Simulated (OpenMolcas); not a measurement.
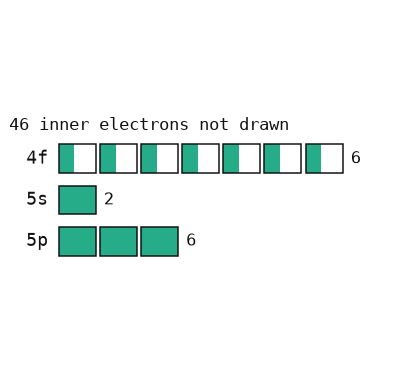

The outer shells of the leading configuration of the lowest level: a box for each of the 2l + 1 orbitals, shaded by the share of the shell that is filled, with the electron count at the right.

## Multiconfigurational calculation: Sm²⁺ (part 1 of 2)

- system: Sm²⁺, among 8 point charges of −1.5 e at 2.41 Å, hexagonal bipyramid (D6h), axial distortion 0.85, whose field is part of the energies.
- method: state-averaged CASSCF, active space 6 electrons in the shell 4f, basis ANO-RCC-VTZP, DKH2 scalar Hamiltonian, spin-orbit coupling by RASSI with atomic mean-field integrals (OpenMolcas)

Input file:
```
&GATEWAY
Coord
1

Sm 0.0 0.0 0.0
Basis=ANO-RCC-VTZP
Group=XYZ
NoMove
AngMom=0.0 0.0 0.0
AMFI
XField
4 Angstrom 0
2.410000 0.000000 0.000000 -1.500000
1.205000 2.087121 0.000000 -1.500000
1.205000 -2.087121 0.000000 -1.500000
0.000000 0.000000 2.048500 -1.500000
&SEWARD
&RASSCF
FileOrb=start.orb
Symmetry=1
Spin=7
nActEl=6 0 0
Inactive=15 12
Ras2=0 7
CIRoot=7 7 1
SDav=7
CIMx=300
Iter=120 100
PrWF=0.3
OrbListing=Nothing
MaxOrb=0
SupSym
0
1
21 13 14 15 16 17 18 19 29 30 31 32 33 34 35 36 37 38 39 40 41 42
>>> COPY $Project.JobIph JOB001
&RASSCF
FileOrb=start.orb
Symmetry=1
Spin=5
nActEl=6 0 0
Inactive=15 12
Ras2=0 7
CIRoot=140 140 1
SDav=140
CIMx=300
Iter=120 100
PrWF=0.3
OrbListing=Nothing
MaxOrb=0
CIOnly
SupSym
0
1
21 13 14 15 16 17 18 19 29 30 31 32 33 34 35 36 37 38 39 40 41 42
>>> COPY $Project.JobIph JOB002
&RASSCF
FileOrb=start.orb
Symmetry=1
Spin=3
nActEl=6 0 0
Inactive=15 12
Ras2=0 7
CIRoot=162 162 1
SDav=588
CIMx=300
Iter=120 100
PrWF=0.3
OrbListing=Nothing
MaxOrb=0
CIOnly
SupSym
0
1
21 13 14 15 16 17 18 19 29 30 31 32 33 34 35 36 37 38 39 40 41 42
>>> COPY $Project.JobIph JOB003
&RASSCF
FileOrb=start.orb
Symmetry=1
Spin=1
nActEl=6 0 0
Inactive=15 12
Ras2=0 7
CIRoot=162 162 1
SDav=490
CIMx=300
Iter=120 100
PrWF=0.3
OrbListing=Nothing
MaxOrb=0
CIOnly
SupSym
0
1
21 13 14 15 16 17 18 19 29 30 31 32 33 34 35 36 37 38 39 40 41 42
>>> COPY $Project.JobIph JOB004
&RASSI
NrOfJobIphs=3 7 86 77
1 2 3 4 5 6 7
1 2 3 4 5 6 7 8 9 10 11 12 13 14 15 16 17 18 19 20 21 22 23 24 25 26 27
28 29 30 31 32 33 34 35 36 37 38 39 40 41 42 43 44 45 46 47 48 49 50 51
52 53 54 55 56 57 58 59 60 61 62 63 64 65 66 67 68 69 70 71 72 73 74 75
76 77 78 79 80 81 82 83 84 85 86
1 2 3 4 5 6 7 8 9 10 11 12 13 14 15 16 17 18 19 20 21 22 23 24 25 26 27
28 29 30 31 32 33 34 35 36 37 38 39 40 41 42 43 44 45 46 47 48 49 50 51
52 53 54 55 56 57 58 59 60 61 62 63 64 65 66 67 68 69 70 71 72 73 74 75
76 77
IphNames
JOB001
JOB002
JOB003
EJob
SpinOrbit
DIPRint=1.0
SOCoupling=1000.0
Subsets=2
Property=9
'ANGMOM' 1 'ANGMOM' 2 'ANGMOM' 3 'MLTPL  1' 1 'MLTPL  1' 2 'MLTPL  1' 3
'AMFI' 1 'AMFI' 2 'AMFI' 3
SOProperty=3
'ANGMOM' 1 'ANGMOM' 2 'ANGMOM' 3
```

The file start.orb holds starting orbitals from an earlier step. A driver script formed the levels outside the program, from RASSI's spin-orbit matrix and the active-space energies, averaged over the components of each term or state.

Hardware: 1 CPU thread, shared host.

Run as:
```bash
OMP_NUM_THREADS=1 MOLCAS_MEM=2252 MOLCAS_PROJECT=a pymolcas a.inp > a.log  # once for each step of the input, in one work folder
```

The program's output (extracts):
```
--- SEWARD ---
Basis set label: SM.ANO-RCC...8S7P5D3F2G1H.

      Electronic valence basis set:
      ------------------
      Associated Effective Charge  62.000000 au
      Associated Actual Charge     62.000000 au
      Nuclear Model: Point charge

      Shell  nPrim  nBasis  Cartesian Spherical Contaminant
         s      25       8        X
         p      22       7        X
         d      15       5                 X
         f      11       3                 X
         g       4       2                 X
         h       2       1                 X
                  Relativistic Douglas-Kroll-Hess integrals:
                    - DKH order of Hamiltonian: 2
                    - DKH order of Properties : 0
                  Atomic mean-field integrals
--- RASSCF ---
Wave function specifications:
      -----------------------------

      Number of closed shell electrons          54
      Number of electrons in active shells       6
      Max number of holes in RAS1 space          0
      Max nr of electrons in RAS3 space          0
      Number of inactive orbitals               27
      Number of active orbitals                  7
      Number of secondary orbitals              70
      Spin quantum number                      3.0
      State symmetry                             1
Orbital specifications:
      -----------------------

      Symmetry species                           1   2
                                                ag  au
      Frozen orbitals                            0   0
      Inactive orbitals                         15  12
      Active orbitals                            0   7
      RAS1 orbitals                              0   0
      RAS2 orbitals                              0   7
      RAS3 orbitals                              0   0
      Secondary orbitals                        36  34
      Deleted orbitals                           0   0
      Number of basis functions                 51  53
      Number of CSFs                             7
      Number of root(s) required                 7
      Iter CI   SX   CI       RASSCF       Energy    max ROT     max BLB   max BLB  Level Ln srch  Step   QN
          iter iter root      energy       change     param      element    value   shift minimum  type update
 Nr of preliminary CI iterations:   1
      Total energies have been shifted. Add               -10000.00 au
        1   1   20    0  -423.37728257    0.00E+00  -1.24E-01*  15  18 1 -7.03E-02*  0.00   0.00    SX    NO
        2   1   15    0  -423.34711295    3.02E-02* -1.59E-01*  18  34 2  1.01E-01*  0.00   0.00    SX    NO
        3   1   22    0  -423.33573062    1.14E-02* -2.70E-01*  10  23 2  1.36E-01*  0.00   0.00    SX    NO
        4   1   13    0  -423.13991905    1.96E-01* -2.35E-01*  18  34 2  2.65E-01*  0.00   0.00    SX    NO
        5   1   22    0  -423.24982790   -1.10E-01*  9.89E-02   15  18 1 -2.66E-01*  0.00   0.56    SX   YES
        6   1   15    0  -423.37087722   -1.21E-01*  5.80E-02   18  34 2  3.84E-02*  0.00   0.88    QN   YES
        7   1   17    0  -423.38492946   -1.41E-02* -1.21E-02   18  34 2  2.12E-02*  0.00   1.04    QN   YES
        8   1   16    0  -423.38640022   -1.47E-03*  3.81E-03   15  17 1  3.06E-03*  0.00   0.98    QN   YES
        9   1   14    0  -423.38644701   -4.68E-05* -1.30E-03    9  18 1  1.33E-03*  0.00   0.78    QN   YES
       10   1   12    0  -423.38645229   -5.29E-06* -7.36E-04   18  41 2  3.22E-04*  0.00   0.86    QN   YES
       11   1   11    0  -423.38645269   -3.98E-07* -2.54E-04   18  41 2 -1.93E-04*  0.00   0.66    QN   YES
       12   1    7    0  -423.38645286   -1.66E-07*  1.33E-05   12  22 2 -8.91E-06   0.00   0.99    QN   YES
       13   1    7    0  -423.38645286   -3.47E-10   5.19E-06   16  39 2 -4.08E-06   0.00   0.77    QN   YES
      Convergence after 13 iterations
       14   1    7    0  -423.38645286   -1.07E-10   5.19E-06   17  40 2 -9.90E-07   0.00   0.77    QN   YES
      Natural orbitals and occupation numbers for root  1
      sym 2:   1.000000   1.000000   1.000000   0.000000   1.000000   1.000000   1.000000
      Natural orbitals and occupation numbers for root  2
      sym 2:   1.000000   1.000000  -0.000000   1.000000   1.000000   1.000000   1.000000
      Natural orbitals and occupation numbers for root  3
      sym 2:   1.000000   1.000000   1.000000   1.000000  -0.000000   1.000000   1.000000
::    RASSCF root number  1 Total energy: -10423.39110425
::    RASSCF root number  2 Total energy: -10423.38745081
::    RASSCF root number  3 Total energy: -10423.38745081
::    RASSCF root number  4 Total energy: -10423.38728734
::    RASSCF root number  5 Total energy: -10423.38624388
::    RASSCF root number  6 Total energy: -10423.38281646
::    RASSCF root number  7 Total energy: -10423.38281646
--- RASSCF ---
Wave function specifications:
      -----------------------------

      Number of closed shell electrons          54
      Number of electrons in active shells       6
      Max number of holes in RAS1 space          0
      Max nr of electrons in RAS3 space          0
      Number of inactive orbitals               27
      Number of active orbitals                  7
      Number of secondary orbitals              70
      Spin quantum number                      2.0
      State symmetry                             1
Orbital specifications:
      -----------------------

      Symmetry species                           1   2
                                                ag  au
      Frozen orbitals                            0   0
      Inactive orbitals                         15  12
      Active orbitals                            0   7
      RAS1 orbitals                              0   0
      RAS2 orbitals                              0   7
      RAS3 orbitals                              0   0
      Secondary orbitals                        36  34
      Deleted orbitals                           0   0
      Number of basis functions                 51  53
      Number of CSFs                           140
      Number of root(s) required               140
      Iter CI   SX   CI       RASSCF       Energy    max ROT     max BLB   max BLB  Level Ln srch  Step   QN
          iter iter root      energy       change     param      element    value   shift minimum  type update
 Nr of preliminary CI iterations:   1
        1   1    0    0-10423.18707645    0.00E+00   0.00E+00   18  34 2 -1.85E-02*  0.00   0.00    SX    NO
      Natural orbitals and occupation numbers for root  1
      sym 2:   0.920921   0.915467   0.785114   0.722358   0.912774   0.929073   0.814294
      Natural orbitals and occupation numbers for root  2
      sym 2:   0.846708   0.934464   0.918440   0.722203   0.770489   0.926256   0.881442
      Natural orbitals and occupation numbers for root  3
      sym 2:   0.972527   0.842067   0.864824   0.674910   0.864825   0.842067   0.938780
::    RASSCF root number  1 Total energy: -10423.28910670
::    RASSCF root number  2 Total energy: -10423.28910670
::    RASSCF root number  3 Total energy: -10423.28843374
::    RASSCF root number  4 Total energy: -10423.28814260
::    RASSCF root number  5 Total energy: -10423.28814260
::    RASSCF root number  6 Total energy: -10423.27749143
::    RASSCF root number  7 Total energy: -10423.27749143
::    RASSCF root number  8 Total energy: -10423.27712577
::    RASSCF root number  9 Total energy: -10423.27704181
::    RASSCF root number 10 Total energy: -10423.27646153
::    RASSCF root number 11 Total energy: -10423.27646153
::    RASSCF root number 12 Total energy: -10423.27490856
::    RASSCF root number 13 Total energy: -10423.27475533
::    RASSCF root number 14 Total energy: -10423.27475533
::    RASSCF root number 15 Total energy: -10423.27439596
::    RASSCF root number 16 Total energy: -10423.27286906
::    RASSCF root number 17 Total energy: -10423.27286906
::    RASSCF root number 18 Total energy: -10423.27161649
::    RASSCF root number 19 Total energy: -10423.27161649
::    RASSCF root number 20 Total energy: -10423.27120239
::    RASSCF root number 21 Total energy: -10423.26997687
::    RASSCF root number 22 Total energy: -10423.26984739
::    RASSCF root number 23 Total energy: -10423.26984739
::    RASSCF root number 24 Total energy: -10423.26966933
::    RASSCF root number 25 Total energy: -10423.26966933
::    RASSCF root number 26 Total energy: -10423.26943952
::    RASSCF root number 27 Total energy: -10423.26943952
::    RASSCF root number 28 Total energy: -10423.26809335
::    RASSCF root number 29 Total energy: -10423.26809335
::    RASSCF root number 30 Total energy: -10423.26731131
--- RASSCF ---
Wave function specifications:
      -----------------------------

      Number of closed shell electrons          54
      Number of electrons in active shells       6
      Max number of holes in RAS1 space          0
      Max nr of electrons in RAS3 space          0
      Number of inactive orbitals               27
      Number of active orbitals                  7
      Number of secondary orbitals              70
      Spin quantum number                      1.0
      State symmetry                             1
Orbital specifications:
      -----------------------

      Symmetry species                           1   2
                                                ag  au
      Frozen orbitals                            0   0
      Inactive orbitals                         15  12
      Active orbitals                            0   7
      RAS1 orbitals                              0   0
      RAS2 orbitals                              0   7
      RAS3 orbitals                              0   0
      Secondary orbitals                        36  34
      Deleted orbitals                           0   0
      Number of basis functions                 51  53
      Number of CSFs                           588
      Number of root(s) required               162
      Iter CI   SX   CI       RASSCF       Energy    max ROT     max BLB   max BLB  Level Ln srch  Step   QN
          iter iter root      energy       change     param      element    value   shift minimum  type update
 Nr of preliminary CI iterations:   1
        1   1    0    0-10423.18117665    0.00E+00   0.00E+00   18  34 2 -2.13E-02*  0.00   0.00    SX    NO
      Natural orbitals and occupation numbers for root  1
      sym 2:   0.952150   0.898510   0.877847   0.723000   0.898510   0.877847   0.772137
      Natural orbitals and occupation numbers for root  2
      sym 2:   0.944923   0.889597   0.885868   0.760662   0.894348   0.878699   0.745904
      Natural orbitals and occupation numbers for root  3
      sym 2:   0.944954   0.894048   0.745899   0.760692   0.886139   0.889911   0.878356
::    RASSCF root number  1 Total energy: -10423.20561719
::    RASSCF root number  2 Total energy: -10423.20558018
::    RASSCF root number  3 Total energy: -10423.20558018
::    RASSCF root number  4 Total energy: -10423.20192692
::    RASSCF root number  5 Total energy: -10423.20192692
::    RASSCF root number  6 Total energy: -10423.20176303
::    RASSCF root number  7 Total energy: -10423.20167572
::    RASSCF root number  8 Total energy: -10423.20167240
::    RASSCF root number  9 Total energy: -10423.20167240
::    RASSCF root number 10 Total energy: -10423.20144383
::    RASSCF root number 11 Total energy: -10423.20144383
::    RASSCF root number 12 Total energy: -10423.20137599
::    RASSCF root number 13 Total energy: -10423.20129153
::    RASSCF root number 14 Total energy: -10423.20129153
::    RASSCF root number 15 Total energy: -10423.20100250
::    RASSCF root number 16 Total energy: -10423.20100250
::    RASSCF root number 17 Total energy: -10423.20093767
::    RASSCF root number 18 Total energy: -10423.20093646
::    RASSCF root number 19 Total energy: -10423.20093646
::    RASSCF root number 20 Total energy: -10423.20030568
::    RASSCF root number 21 Total energy: -10423.20020859
::    RASSCF root number 22 Total energy: -10423.19975422
::    RASSCF root number 23 Total energy: -10423.19962122
::    RASSCF root number 24 Total energy: -10423.19962122
::    RASSCF root number 25 Total energy: -10423.19959993
::    RASSCF root number 26 Total energy: -10423.19959993
::    RASSCF root number 27 Total energy: -10423.19820480
::    RASSCF root number 28 Total energy: -10423.19820480
::    RASSCF root number 29 Total energy: -10423.19769086
::    RASSCF root number 30 Total energy: -10423.19760389
--- RASSCF ---
Wave function specifications:
      -----------------------------

      Number of closed shell electrons          54
      Number of electrons in active shells       6
      Max number of holes in RAS1 space          0
      Max nr of electrons in RAS3 space          0
      Number of inactive orbitals               27
      Number of active orbitals                  7
      Number of secondary orbitals              70
      Spin quantum number                      0.0
      State symmetry                             1
Orbital specifications:
      -----------------------

      Symmetry species                           1   2
                                                ag  au
      Frozen orbitals                            0   0
      Inactive orbitals                         15  12
      Active orbitals                            0   7
      RAS1 orbitals                              0   0
      RAS2 orbitals                              0   7
      RAS3 orbitals                              0   0
      Secondary orbitals                        36  34
      Deleted orbitals                           0   0
      Number of basis functions                 51  53
      Number of CSFs                           490
      Number of root(s) required               162
      Iter CI   SX   CI       RASSCF       Energy    max ROT     max BLB   max BLB  Level Ln srch  Step   QN
          iter iter root      energy       change     param      element    value   shift minimum  type update
 Nr of preliminary CI iterations:   1
        1   1    0    0-10423.13417297    0.00E+00   0.00E+00   18  34 2 -2.54E-02*  0.00   0.00    SX    NO
      Natural orbitals and occupation numbers for root  1
      sym 2:   1.042491   1.000355   0.999426   0.001599   0.999426   1.000355   0.956349
      Natural orbitals and occupation numbers for root  2
      sym 2:   1.042211   1.000343   0.999457   0.001505   0.999457   1.000343   0.956684
      Natural orbitals and occupation numbers for root  3
      sym 2:   0.938070   0.899255   0.875629   0.750183   0.899255   0.875629   0.761978
::    RASSCF root number  1 Total energy: -10423.16857495
::    RASSCF root number  2 Total energy: -10423.16857481
::    RASSCF root number  3 Total energy: -10423.16796039
::    RASSCF root number  4 Total energy: -10423.16494881
::    RASSCF root number  5 Total energy: -10423.16493904
::    RASSCF root number  6 Total energy: -10423.16493904
::    RASSCF root number  7 Total energy: -10423.16492345
::    RASSCF root number  8 Total energy: -10423.16492344
::    RASSCF root number  9 Total energy: -10423.16490744
::    RASSCF root number 10 Total energy: -10423.16446566
::    RASSCF root number 11 Total energy: -10423.16446566
::    RASSCF root number 12 Total energy: -10423.16396513
::    RASSCF root number 13 Total energy: -10423.16385418
::    RASSCF root number 14 Total energy: -10423.16385418
::    RASSCF root number 15 Total energy: -10423.16350416
::    RASSCF root number 16 Total energy: -10423.16350416
::    RASSCF root number 17 Total energy: -10423.16296625
::    RASSCF root number 18 Total energy: -10423.16290140
::    RASSCF root number 19 Total energy: -10423.16268394
::    RASSCF root number 20 Total energy: -10423.16268394
::    RASSCF root number 21 Total energy: -10423.16230722
::    RASSCF root number 22 Total energy: -10423.16230722
::    RASSCF root number 23 Total energy: -10423.16219116
::    RASSCF root number 24 Total energy: -10423.16219116
::    RASSCF root number 25 Total energy: -10423.16214758
::    RASSCF root number 26 Total energy: -10423.16211262
::    RASSCF root number 27 Total energy: -10423.16133337
::    RASSCF root number 28 Total energy: -10423.16133337
::    RASSCF root number 29 Total energy: -10423.16072320
::    RASSCF root number 30 Total energy: -10423.16072320
```

(Continued in part 2.) Outcome of the run: converged.

The OpenMolcas run behind this took 92 s of wall time on one thread (processor not recorded).
